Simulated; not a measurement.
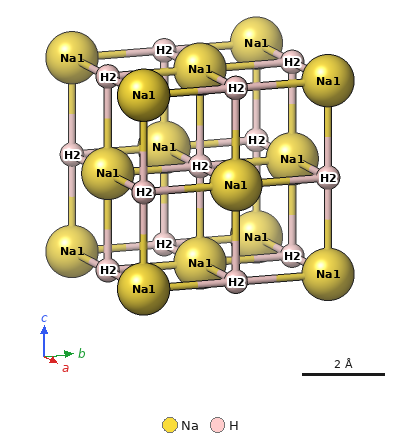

Figure 1. The input geometry (ball-and-stick view of the cell 4 times as large as that of the calculation, set on its symmetry axes, seen slightly off an axis; atoms are numbered from 1 in the order of the input). Near neighbours in the crystal (not all of them lie inside the picture): Na has 6 H at 2.42 Å; H has 6 Na at 2.42 Å.

Single-point calculation, with input and output: NaH

NaH (2 atoms in the cell), computed with DFT PBE, scalar-relativistic, plane waves, PAW, no spin polarisation.

The structure derives from an entry of the Crystallography Open Database. It belongs to a series of runs on one base structure; here: volume 14.109 Å³/atom. Figures and captions count atoms from 1; the log counts them from 0 in places.

Output
```
Engine: dft, aarch64-unknown-linux-gnu
Pseudopotentials: kind: paw
Pseudopotential: Na, paw, valence charge 9, recommended cutoff 420 eV (normal), Na.paw
Pseudopotential: H, paw, valence charge 1, recommended cutoff 420 eV (normal), H.paw
Functional definition: PBE
  parameter kappa = 0.804
  parameter beta = 0.06672455060314922
  exchange = pbe_x(kappa = kappa, mu = beta*pi^2/3)
  correlation = pbe_c(beta = beta)
Crystal: 2 atoms, lattice volume = 28.217 Å³
Basis set: ecut = 420 eV, 537 PW (Γ), exchange–correlation on 48×48×48 points (8 copies of the dense FFT grid, shifted against one another)
Bands: 9, of which v1, the nominal top of the filled ones, is band 5 counted from 1 (4 counted from 0)
Symmetry: 48 space group operations
Space group: Fm-3m (ITA 225), of the structure as read, at distance tolerance 3.0e-5 Å
k-points: 72 of 1728
Non-local potential: Na, projectors of the file, l = 0: 3, l = 1: 2, l = 2: 1
Non-local potential: H, projectors of the file, l = 0: 2, l = 1: 1
PAW form: soft (Blöchl's): semilocal exchange-correlation on the pseudo side does not see the compensation charge
PAW one-centre angular grid: Na, 110 points (default); XC on 64 Gauss nodes
PAW one-centre angular grid: H, 110 points (default); XC on 64 Gauss nodes
Initial density: superposition of atomic densities (neutral atoms: chi_scale 0, normalization atom), corrected by the library's trained network
Initial wavefunctions: pseudopotential atomic-orbital guess
Functional: x = pbe(κ = 0.804, μ = 0.2195149727645171), c = pbe(β = 0.06672455060314922)
SCF iter   1: F=—  HF=-1502.680711 eV  |F-HF|=—  |Δ(HF+E_count)|=         —  Δρ=4.96e-4  dr2=5.34e-5  ethr=1.77e-3  ⟨swp⟩=5.2  Hψ=4240  notcnv=0
preconditioner: auto → none  [insulator: Δε(μ)=3.751 eV  Ē_g=11.112 eV  σ=0.050 eV  W_gap=1.00  n_scr=8 (ndim 8)  ℏωp=9.9 eV  f_vac=0.000  D(μ)=0.00/eV (n_scr^D=0)  ε∞_Penn≈1.8]
SCF iter   2: F=—  HF=-1502.680549 eV  |F-HF|=—  |Δ(HF+E_count)|=   1.62e-4  Δρ=3.50e-4  dr2=2.83e-5  ethr=5.34e-7  ⟨swp⟩=2.4  Hψ=1611  notcnv=0
SCF iter   3: F=—  HF=-1502.680582 eV  |F-HF|=—  |Δ(HF+E_count)|=   3.31e-5  Δρ=2.58e-4  dr2=1.20e-5  ethr=2.83e-7  ⟨swp⟩=2.0  Hψ=936  notcnv=0
SCF iter   4: F=—  HF=-1502.680576 eV  |F-HF|=—  |Δ(HF+E_count)|=   5.73e-6  Δρ=7.27e-5  dr2=9.85e-7  ethr=1.20e-7  ⟨swp⟩=2.2  Hψ=1000  notcnv=0
SCF iter   5: F=—  HF=-1502.680577 eV  |F-HF|=—  |Δ(HF+E_count)|=   5.80e-7  Δρ=8.06e-5  dr2=1.51e-6  ethr=9.85e-9  ⟨swp⟩=2.0  Hψ=978  notcnv=0
SCF iter   6: F=-1502.680576 eV  HF=-1502.680576 eV  |F-HF|=3.89e-9  |Δ(HF+E_count)|=   5.96e-7  Δρ=5.48e-6  dr2=5.78e-9  ethr=1.00e-9  ⟨swp⟩=3.0  Hψ=2256  notcnv=0
SCF 1 converged in 6 iterations: F = -1502.680576 eV  dr2 = 5.78e-9
  greatest PAW one-centre occupation: 0.999 electrons in one spin orbital (limit 2), on the Na atom at site 0 (counted from 0), in its partial waves of l = 0
SCF converged after 6 iterations
Free energy (F): -1502.680576 eV
Harris-Foulkes:  -1502.680576 eV  (|F-HF|=3.89e-9)
Internal energy: -1502.680576 eV  (E = F + TS)
E sigma→0 (E₀):  -1502.680576 eV
Fermi energy:    2.707034 eV
--- Per-component energies (eV) ---
  E_band       = -227.271896
  E_kinetic    = 134.162927
  E_local      = -1328.901808  (includes V_loc(G=0)·N_el)
  E_nonlocal   = 116.543337
  E_hartree    = 476.586546
  E_xc         = -48.183231
  E_vxc        = -61.972174  (∫ρ·V_xc dr)
  E_paw        = -263.559843  (= ΣΔE_a)
  E_vpaw       = -40.276951  (= ΣTr[D̂ρ^β])
  E_aug_tail   = -0.000919  (compensation charges beyond the density's cutoff)
  E_ewald      = -589.327585
  E_smearing   = -0.000000  (= −TS)
  E_closure    = -0.000000  (closes the sum)
  Σ components = -1502.680576   (vs F -1502.680576, Δ=0.00e0)
--- Forces (eV/Å), atoms counted from 1 ---
  atom   1  Na    -0.00000000     0.00000000     0.00000000
  atom   2  H      0.00000000     0.00000000    -0.00000000
  max |Σ_I F_I| component: 7.60e-31 eV/Å
--- Stress (GPa, compression-positive) ---
       -0.011943       0.000000      -0.000000
        0.000000      -0.011943      -0.000000
       -0.000000      -0.000000      -0.011943
  P = ⅓ Tr σ = -0.0119 GPa (-0.119 kbar)
--- Band table (eV; the first three rows and the last of 72) ---
  k-point 0: bands = ["-49.4014", "-21.2805", "-21.2805", "-21.2805", "-2.7841", "11.2469", "16.4228", "16.4228", "16.4228"]
  k-point 1: bands = ["-49.4010", "-21.2869", "-21.2813", "-21.2813", "-2.6646", "10.8578", "14.6574", "15.9325", "15.9325"]
  k-point 2: bands = ["-49.3998", "-21.3042", "-21.2834", "-21.2834", "-2.3139", "9.6927", "13.1663", "15.3141", "15.3141"]
  k-point 71: bands = ["-49.3926", "-21.3380", "-21.3380", "-21.3143", "0.8260", "6.8520", "6.8520", "9.1988", "17.1913"]
```

The run was set up as follows.

The input
```yaml
crystal:
  lattice:
    - [0.0, 2.4163656191, 2.4163656191]
    - [2.4163656191, 0.0, 2.4163656191]
    - [2.4163656191, 2.4163656191, 0.0]
  atoms:
    - { symbol: Na, position: [0.0, 0.0, 0.0] }
    - { symbol: H, position: [0.5, 0.5, 0.5] }
basis:
  ecutwfc: 420
  ecutrho_ratio: 4
kpoints:
  mp_grid: { grid: [12, 12, 12] }
hamiltonian:
  xc: pbe
scf:
  occupations: { method: gaussian, width: 0.05 }
output:
  forces: true
  stress: true
  eigenvalues: true
```

Launched with:
```bash
dft run input.yaml --threads 8 --pin off --max-ram 15360MiB --backend cpu --events-out ev --progress --plain --runs-dir out
```

Summary

```csv
quantity,value
outcome,converged
space group (tolerance 0.01 Å),Fm-3m (225)
electrons treated,10
free energy,−1502.6806 eV
Fermi energy,2.707 eV
gap on the k-point mesh,3.76 eV
pressure,−0.01 GPa
largest force (length of the vector),under 0.001 eV/Å
hardware,"8 threads of Arm Neoverse V1, 24 GiB of memory available, shared host"
peak memory,0.28 GiB
```

Run time: the PBE single point behind this (2 atoms in its input) took 0.33 s (wall time) on 8 threads of Arm Neoverse V1. The machine was shared with other jobs. The program was a development build.
